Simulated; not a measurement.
## EuZn2Ge2: parallel and opposed starts

Aim: find out whether EuZn2Ge2 carries moments, and which collinear order costs least.

Main program and level: unnamed code; LDA with U = 6 eV on Eu f; plane-wave spin-polarised DFT, collinear, default PAW files, self-consistent single point.

## 1. The starting structure

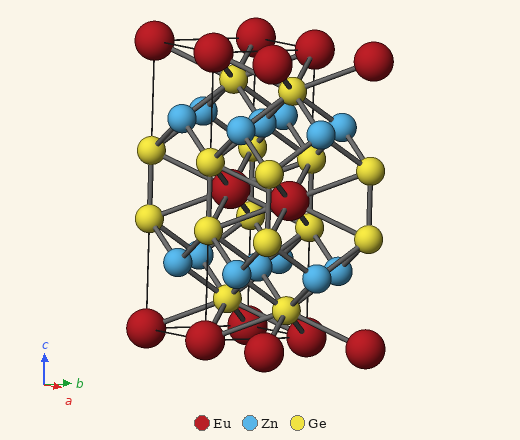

Start, viewed slightly off an axis; europium red, zinc blue, germanium yellow. 2×1×1 cells are drawn. This picture shows the conventional cell, with its axes. Some periodic images of atoms are drawn too.

## 2. Order 1, typed as ferro +

The density is converged from the given moments; the state reached depends on that start.

All moments start parallel, the simplest order.

input.yaml

```yaml
crystal:
  lattice:
    - [-2.1492312549, 2.1492312549, 5.3051807397]
    - [2.1492312549, -2.1492312549, 5.3051807397]
    - [2.1492312549, 2.1492312549, -5.3051807397]
  atoms:
    - { symbol: Eu, position: [0.0, 0.0, 0.0], spin: 7.0 }
    - { symbol: Zn, position: [0.25, 0.75, 0.5] }
    - { symbol: Zn, position: [0.75, 0.25, 0.5] }
    - { symbol: Ge, position: [0.61866134, 0.61866134, 0.0] }
    - { symbol: Ge, position: [0.38133866, 0.38133866, 0.0] }
magnetization:
  spin_polarized: true
kpoints:
  mp_grid: { grid: [12, 12, 12] }
hamiltonian:
  xc: lda
  hubbard:
    sites: [{ species: Eu, l: f, u_eff: 6.0 }]
    projectors: ortho-atomic
scf:
  occupations: { method: fermi_dirac, width: 0.05 }
  lower_state_search: "off"
checkpoint:
  write: ground.run
  compress: false
  write_wavefunctions: false
  write_every: 100000
```

On the command line:

```
> dft run input.yaml --threads 4 --pin off --max-ram 8192MiB --backend cpu --events-out ev --progress --plain --runs-dir out
```

Numbers of over 12 decimals in the logs are rounded to 6 here.

Log:

```text
basis.fft_grid_basis auto: the FFT boxes are laid along the combinations [[1, 0, 1], [0, 1, 1], [0, 0, 1]] of the cell's own vectors, 4.298, 4.298 and 6.114 Å long. The dense box has 30×30×45 points. Along the cell's own vectors, as sized, it would have 45×45×45, 2.25 times as many. Of the 16 symmetry operations that the crystal satisfies within crystal.symmetry.tolerance (time reversal apart; of a slab, those that k [...]
Engine: dft, x86_64-unknown-linux-gnu
Pseudopotentials: kind: paw
Pseudopotential: Eu, paw, valence charge 17, recommended cutoff 420 eV (normal), Eu.paw
Pseudopotential: Zn, paw, valence charge 12, recommended cutoff 420 eV (normal), Zn.paw
Pseudopotential: Ge, paw, valence charge 14, recommended cutoff 420 eV (normal), Ge.paw
Functional definition: SPW92
  exchange = slater_x
  correlation = pw_c
Crystal: 5 atoms, lattice volume = 98.023 Å³
Basis set: ecut = 420 eV, 1897 PW (Γ), FFT grids on a1+a3, a2+a3, a3
Bands: 46, of which v1, the nominal top of the filled ones, is band 35 counted from 1 (34 counted from 0)
Symmetry: 16 space group operations
Space group: I4/mmm (ITA 139), of the structure as read, at distance tolerance 4.6e-5 Å
Magnetic group: BNS 139.531 (UNI 1191), of the structure as read, at distance tolerance 4.6e-5 Å
k-points: 163 of 1728
Non-local potential: Eu, projectors of the file, l = 0: 3, l = 1: 2, l = 2: 2, l = 3: 3
Non-local potential: Zn, projectors of the file, l = 0: 2, l = 1: 2, l = 2: 3, l = 3: 1
Non-local potential: Ge, projectors of the file, l = 0: 2, l = 1: 2, l = 2: 3, l = 3: 1
PAW form: soft (Blöchl's): semilocal exchange-correlation on the pseudo side does not see the compensation charge
PAW frozen core: Eu, regenerated for the run's functional, and the local potential with it (the file was generated under x = pbe(κ = 0.804, μ = 0.219515), c = pbe(β = 0.066725))
PAW frozen core: Zn, regenerated for the run's functional, and the local potential with it (the file was generated under x = pbe(κ = 0.804, μ = 0.219515), c = pbe(β = 0.066725))
PAW frozen core: Ge, regenerated for the run's functional, and the local potential with it (the file was generated under x = pbe(κ = 0.804, μ = 0.219515), c = pbe(β = 0.066725))
PAW one-centre angular grid: Eu, 590 points (default); XC on 64 Gauss nodes
PAW one-centre angular grid: Zn, 590 points (default); XC on 64 Gauss nodes
PAW one-centre angular grid: Ge, 590 points (default); XC on 64 Gauss nodes
Initial density: superposition of atomic densities (chi_scale 0.1, normalization cell)
Starting moments: Σ|m| = 7 μB on 1 of 5 sites
Initial wavefunctions: pseudopotential atomic-orbital guess
Functional: x = slater, c = lda
SCF iter   1: F=—  HF=-23490.920540 eV  |F-HF|=—  |Δ(HF+E_count)|=         —  Δρ=2.11e-1 (↑2.11e-1 ↓1.58e-1)  dr2=6.80e0  dr2_m=2.99e1  M=7.377 μB ∫|m|=7.533 μB  β_m=1.00  ethr=3.10e-3  ⟨swp⟩=6.3  Hψ=59291  notcnv=0  defer=6
preconditioner: auto → Kerker (q_TF=auto, 2.573 Å⁻¹)  [metal: Δε(μ)=0.005 eV  Ē_g=15.525 eV  σ=0.050 eV  W_gap=0.02  n_scr=32 (ndim 8)  ℏωp=30.7 eV  f_vac=0.000  D(μ)=1.58/eV (n_scr^D=10)]
spin=Collinear: Kerker preconditioning applied to the charge; magnetization (m = ρ↑ − ρ↓) channel mixes plain (no charge-response kernel on spin).
SCF iter   2: F=—  HF=-23483.167120 eV  |F-HF|=—  |Δ(HF+E_count)|=    7.75e0  Δρ=3.96e-2 (↑3.96e-2 ↓1.78e-2)  dr2=2.02e0  dr2_m=5.59e-1  M=7.189 μB ∫|m|=7.326 μB  β_m=1.00  ethr=3.10e-3  ⟨swp⟩=3.1  Hψ=38214  notcnv=0  defer=1446
SCF iter   3: F=—  HF=-23485.878909 eV  |F-HF|=—  |Δ(HF+E_count)|=    2.71e0  Δρ=1.06e-2 (↑1.06e-2 ↓7.37e-3)  dr2=5.90e-1  dr2_m=9.78e-3  M=7.117 μB ∫|m|=7.236 μB  β_m=1.00  ethr=2.92e-3  ⟨swp⟩=2.7  Hψ=24842  notcnv=0  defer=1349
SCF iter   4: F=—  HF=-23488.370818 eV  |F-HF|=—  |Δ(HF+E_count)|=    2.49e0  Δρ=8.78e-3 (↑8.78e-3 ↓2.94e-3)  dr2=4.82e-2  dr2_m=2.03e-2  M=7.070 μB ∫|m|=7.186 μB  β_m=0.30  ethr=8.55e-4  ⟨swp⟩=3.6  Hψ=31271  notcnv=0  defer=1351
SCF iter   5: F=—  HF=-23490.278364 eV  |F-HF|=—  |Δ(HF+E_count)|=    1.91e0  Δρ=4.45e-3 (↑1.91e-3 ↓4.45e-3)  dr2=2.85e-2  dr2_m=3.77e-3  M=7.080 μB ∫|m|=7.191 μB  β_m=1.00  ethr=6.99e-5  ⟨swp⟩=3.0  Hψ=31320  notcnv=0  defer=1296
SCF iter   6: F=—  HF=-23490.911022 eV  |F-HF|=—  |Δ(HF+E_count)|=   6.33e-1  Δρ=2.26e-3 (↑2.18e-3 ↓2.26e-3)  dr2=1.29e-2  dr2_m=8.32e-4  M=7.072 μB ∫|m|=7.180 μB  β_m=1.00  ethr=4.14e-5  ⟨swp⟩=2.5  Hψ=28137  notcnv=0  defer=1296
SCF iter   7: F=—  HF=-23491.202514 eV  |F-HF|=—  |Δ(HF+E_count)|=   2.91e-1  Δρ=9.30e-3 (↑9.30e-3 ↓7.63e-4)  dr2=7.71e-2  dr2_m=1.75e-2  M=7.050 μB ∫|m|=7.156 μB  β_m=0.30  ethr=1.87e-5  ⟨swp⟩=3.1  Hψ=32296  notcnv=0  defer=1296
SCF iter   8: F=—  HF=-23491.270716 eV  |F-HF|=—  |Δ(HF+E_count)|=   6.82e-2  Δρ=6.91e-4 (↑6.91e-4 ↓5.53e-4)  dr2=3.87e-4  dr2_m=1.95e-4  M=7.072 μB ∫|m|=7.177 μB  β_m=1.00  ethr=1.87e-5  ⟨swp⟩=3.0  Hψ=29745  notcnv=0  defer=1296
SCF iter   9: F=—  HF=-23491.326313 eV  |F-HF|=—  |Δ(HF+E_count)|=   5.56e-2  Δρ=1.33e-3 (↑1.33e-3 ↓4.64e-4)  dr2=1.59e-3  dr2_m=4.09e-4  M=7.069 μB ∫|m|=7.174 μB  β_m=0.30  ethr=5.61e-7  ⟨swp⟩=2.9  Hψ=31103  notcnv=0  defer=1296
SCF iter  10: F=—  HF=-23491.351933 eV  |F-HF|=—  |Δ(HF+E_count)|=   2.56e-2  Δρ=3.79e-4 (↑2.27e-4 ↓3.79e-4)  dr2=1.72e-4  dr2_m=3.72e-5  M=7.072 μB ∫|m|=7.176 μB  β_m=1.00  ethr=5.61e-7  ⟨swp⟩=2.2  Hψ=26263  notcnv=0  defer=1296
SCF iter  11: F=—  HF=-23491.365567 eV  |F-HF|=—  |Δ(HF+E_count)|=   1.36e-2  Δρ=5.06e-4 (↑5.06e-4 ↓9.61e-5)  dr2=1.39e-4  dr2_m=7.72e-5  M=7.071 μB ∫|m|=7.175 μB  β_m=0.30  ethr=2.50e-7  ⟨swp⟩=2.0  Hψ=26387  notcnv=0  defer=1296
SCF iter  12: F=—  HF=-23491.371896 eV  |F-HF|=—  |Δ(HF+E_count)|=   6.33e-3  Δρ=1.45e-4 (↑1.41e-4 ↓1.45e-4)  dr2=1.61e-6  dr2_m=1.77e-5  M=7.072 μB ∫|m|=7.175 μB  β_m=0.30  ethr=2.01e-7  ⟨swp⟩=2.0  Hψ=24872  notcnv=0  defer=1296
Mixer restart at iter 12: flushing history
spin-set hold released at iteration 12 (settled: charge residual and site-moment steps within their bounds): the magnetisation degrees of freedom join the quasi-Newton model from the next iteration; the mixer history was flushed
SCF iter  13: F=—  HF=-23491.375169 eV  |F-HF|=—  |Δ(HF+E_count)|=   3.27e-3  Δρ=1.61e-4 (↑1.06e-4 ↓1.61e-4)  dr2=6.23e-6  dr2_m=1.51e-5  M=7.072 μB ∫|m|=7.175 μB  β_m=0.65  ethr=2.33e-9  ⟨swp⟩=3.5  Hψ=37689  notcnv=0  defer=1296
SCF iter  14: F=—  HF=-23491.378509 eV  |F-HF|=—  |Δ(HF+E_count)|=   3.34e-3  Δρ=2.79e-4 (↑2.79e-4 ↓6.42e-5)  dr2=3.61e-5  dr2_m=2.61e-5  M=7.071 μB ∫|m|=7.174 μB  β_m=0.55  ethr=2.33e-9  ⟨swp⟩=3.2  Hψ=37117  notcnv=0  defer=1296
SCF iter  15: F=—  HF=-23491.378490 eV  |F-HF|=—  |Δ(HF+E_count)|=   1.88e-5  Δρ=6.64e-5 (↑6.64e-5 ↓5.37e-5)  dr2=2.18e-7  dr2_m=3.21e-6  M=7.071 μB ∫|m|=7.174 μB  β_m=0.76  ethr=2.33e-9  ⟨swp⟩=2.5  Hψ=26571  notcnv=0  defer=1296
SCF iter  16: F=—  HF=-23491.378492 eV  |F-HF|=—  |Δ(HF+E_count)|=   2.32e-6  Δρ=3.32e-5 (↑3.32e-5 ↓1.09e-5)  dr2=4.81e-7  dr2_m=4.09e-7  M=7.071 μB ∫|m|=7.174 μB  β_m=0.88  ethr=1.45e-10  ⟨swp⟩=12.7  Hψ=70718  notcnv=0
SCF iter  17: F=-23491.378492 eV  HF=-23491.378492 eV  |F-HF|=1.18e-7  |Δ(HF+E_count)|=   3.82e-8  Δρ=5.33e-6 (↑5.33e-6 ↓5.27e-6)  dr2=5.67e-8  dr2_m=1.02e-10  M=7.071 μB ∫|m|=7.174 μB  ethr=1.45e-10  ⟨swp⟩=1.5  Hψ=45301  notcnv=0
SCF 1 converged in 17 iterations: F = -23491.378492 eV  dr2 = 5.67e-8
  greatest PAW one-centre occupation: 1.000 electrons in one spin orbital (limit 2), on the Eu atom at site 0 (counted from 0), in its partial waves of l = 0
SCF converged after 17 iterations
Magnetization: 7.0715 μB (38.0357 up, 30.9643 down)
Absolute magnetization: 7.1776 μB (∫|ρ↑−ρ↓|, with the PAW one-centre terms)
Spin contamination: 0.0415 ħ² per cell (⟨S²⟩ above its minimum at these occupations)
Per-site moments (μB) at R_I (Å): [(6.933808, 1.357092), (-0.00477007, 1.056610), (-0.00477007, 1.056610), (-0.010451, 1.038708), (-0.010451, 1.038708)]
Free energy (F): -23491.378492 eV
Harris-Foulkes:  -23491.378492 eV  (|F-HF|=1.18e-7)
Internal energy: -23491.364345 eV  (E = F + TS)
E sigma→0 (E₀):  -23491.371418 eV
Entropy (-TS):   -0.014147 eV (-2.829 meV/atom)
Fermi energy:    11.527940 eV
--- Per-component energies (eV) ---
  E_band       = -127.318216
  E_kinetic    = 839.512396
  E_local      = -9466.213106  (includes V_loc(G=0)·N_el)
  E_nonlocal   = 2556.401346
  E_hartree    = 4028.529403
  E_xc         = -599.172593
  E_vxc        = -442.325747  (∫ρ·V_xc dr)
  E_hubbard    = 0.197733  (on-site DFT+U / exact-exchange correction)
  E_vhub       = -20.466882  (the Hubbard potential's part of the band-sum identity)
  E_paw        = -13581.224596  (= ΣΔE_a)
  E_vpaw       = -1651.306570  (= ΣTr[D̂ρ^β])
  E_aug_tail   = -0.000164  (compensation charges beyond the density's cutoff)
  E_ewald      = -7277.460588
  E_core_change = 8.065824  (= ΣΔE_core)
  E_smearing   = -0.014147  (= −TS)
  E_closure    = 0.000000  (closes the sum)
  Σ components = -23491.378492   (vs F -23491.378492, Δ=0.00e0)
Occupation matrices written to <dir>
```

Wall time 33 s (4 threads of Intel Xeon Platinum 8488C (Sapphire Rapids), shared host); peak memory 1.5 GiB.

Reading the cycles: dr2 is the Hartree energy of the density residual (eV), the measure of convergence; HF is the Harris–Foulkes estimate of the energy, which meets the free energy F at convergence.

Site moment by atom:

```tsv
atom	site moment (μB)
Eu1	6.93
Zn2	0.00
Zn3	0.00
Ge4	-0.01
Ge5	-0.01
```

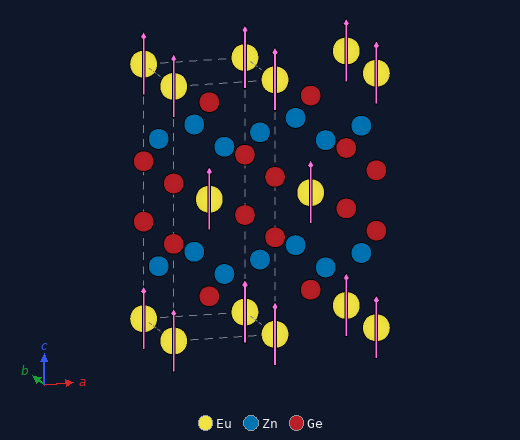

Site moment as arrows, the longest 6.93 μB. Up and down stand for the sign. Arrows give size and sign along the axis of quantisation, drawn up and down the page. 2×1×1 conventional cells are drawn. Some periodic images of atoms are drawn too.

The run ends ferromagnetic, with moments up to 6.93 μB.

## 3. Order 2, typed as antiferro q=(0,0,1/2) +−

Wavevectors q are in fractions of the reciprocal vectors of the first cell as typed.

Opposed moments come next; the k mesh has the same density, so that energies compare.

The cell is doubled to 10 atoms to hold this order.

input.yaml, the sections that differ from step 2:

```yaml
crystal:
  lattice:
    - [-2.1492312549, 2.1492312549, 5.3051807397]
    - [2.1492312549, -2.1492312549, 5.3051807397]
    - [4.2984625098, 4.2984625098, -10.6103614794]
  atoms:
    - { symbol: Eu, position: [0.0, 0.0, 0.0], spin: 7.0 }
    - { symbol: Eu, position: [0.0, 0.0, 0.5], spin: -7.0 }
    - { symbol: Zn, position: [0.25, 0.75, 0.25] }
    - { symbol: Zn, position: [0.25, 0.75, 0.75] }
    - { symbol: Zn, position: [0.75, 0.25, 0.25] }
    - { symbol: Zn, position: [0.75, 0.25, 0.75] }
    - { symbol: Ge, position: [0.61866134, 0.61866134, 0.0] }
    - { symbol: Ge, position: [0.61866134, 0.61866134, 0.5] }
    - { symbol: Ge, position: [0.38133866, 0.38133866, 0.0] }
    - { symbol: Ge, position: [0.38133866, 0.38133866, 0.5] }
kpoints:
  mp_grid: { grid: [12, 12, 6] }
output:
  write_density: true
  write_potential: true
  elf: true
  volumetric_format: npy
# magnetization, hamiltonian, scf, checkpoint: as in step 2
```

Log:

```text
[...]
Crystal: 10 atoms, lattice volume = 196.045 Å³
Basis set: ecut = 420 eV, 3827 PW (Γ)
Bands: 92, of which v1, the nominal top of the filled ones, is band 69 counted from 1 (68 counted from 0)
Symmetry: 8 space group operations
[...]
k-points: 154 of 864
[...]
Starting moments: Σ|m| = 14 μB on 2 of 10 sites
Starting magnetic order: antiferromagnet; a translation exchanges its spin sublattices: spin-degenerate at every k-point
[...]
SCF iter   1: F=—  HF=-46981.893612 eV  |F-HF|=—  |Δ(HF+E_count)|=         —  Δρ=1.87e-1 (↑1.87e-1 ↓1.87e-1)  dr2=1.36e1  dr2_m=5.99e1  M=0.000 μB ∫|m|=14.890 μB  β_m=1.00  ethr=3.10e-3  ⟨swp⟩=6.0  Hψ=55518  notcnv=0  defer=130
[...]
SCF iter  18: F=-46982.748271 eV  HF=-46982.748271 eV  |F-HF|=4.75e-9  |Δ(HF+E_count)|=   7.37e-8  Δρ=9.62e-7 (↑9.62e-7 ↓9.62e-7)  dr2=8.24e-9  dr2_m=6.22e-10  M=0.000 μB ∫|m|=14.240 μB  ethr=7.25e-11  ⟨swp⟩=14.2  Hψ=68339  notcnv=0
SCF 1 converged in 18 iterations: F = -46982.748271 eV  dr2 = 8.24e-9
[...]
SCF converged after 18 iterations
Magnetization: 0.0000 μB (69.0000 up, 69.0000 down)
Absolute magnetization: 14.2448 μB (∫|ρ↑−ρ↓|, with the PAW one-centre terms)
[...]
Per-site moments (μB) at R_I (Å): [(6.926399, 1.357092), (-6.926399, 1.357092), (1.597441260904335e-16, 1.056610), (-5.118316139816957e-16, 1.056610), (2.2691247163324334e-16, 1.056610), (-6.589181505292259e-16, 1.056610), (0.000813122, 1.038708), (-0.000813122, 1.038708), (0.000813122, 1.038708), (-0.000813122, 1.038708)]
Free energy (F): -46982.748271 eV
[...]
Internal energy: -46982.719609 eV  (E = F + TS)
E sigma→0 (E₀):  -46982.733940 eV
Entropy (-TS):   -0.028662 eV (-2.866 meV/atom)
Fermi energy:    11.538441 eV
[...]
--- Band table (eV; the first three rows and the last of 308) ---
  k-point 0 ↑: bands = [... 65 lower, 9.3604, 9.3994, 11.2507, 11.2815, 11.3417, 11.3445, 12.0160, 13.2796, ... 19 higher]
  k-point 1 ↑: bands = [... 65 lower, 9.3895, 9.4177, 10.4868, 10.6768, 12.0214, 12.2882, 12.3230, 13.0517, ... 19 higher]
  k-point 2 ↑: bands = [... 65 lower, 9.3933, 9.4787, 9.8283, 9.8537, 12.8607, 13.1191, 13.4344, 13.4929, ... 19 higher]
  k-point 153 ↓: bands = [... 65 lower, 9.7730, 9.9080, 10.2365, 10.5252, 12.0772, 12.2961, 12.7237, 13.1464, ... 19 higher]
Occupation matrices written to <dir>
```

The job ended after 68 s (4 threads; peak memory 4 GiB).

Site moment by atom:

```tsv
atom	site moment (μB)
Eu1	6.93
Eu2	-6.93
Zn3	0.00
Zn4	0.00
Zn5	0.00
Zn6	0.00
Ge7	0.00
Ge8	0.00
Ge9	0.00
Ge10	0.00
```

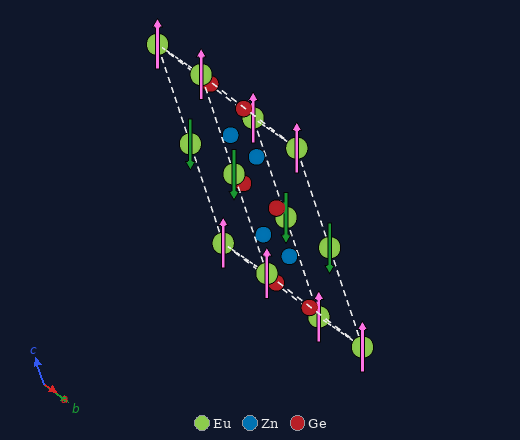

Site moment as arrows, the longest 6.93 μB. Up and down stand for the sign. Arrows give size and sign along the axis of quantisation, drawn up and down the page. The two directions have two colours. Some periodic images of atoms are drawn too.

The run ends antiferromagnetic, with moments up to 6.93 μB, 0.871 meV an atom above the first run in free energy.

[end of part 1 of 2]

[Logs and program files are shortened in this print: banners, set-up blocks, solver, clock and traceback lines can be left out without a mark of their own.]

[Logs are printed without paths, hosts, clocks, repeated set-up lines and the standing remarks that a program may print on its own settings, such as how far it seeks lower states.]

[Hosts, paths, dates, database ids (printed as entryN), source tags and the programs' standing remarks are cut or masked in the printed files.]

[Where a cell is said to come from a database of computed structures, the database is the Materials Project.]
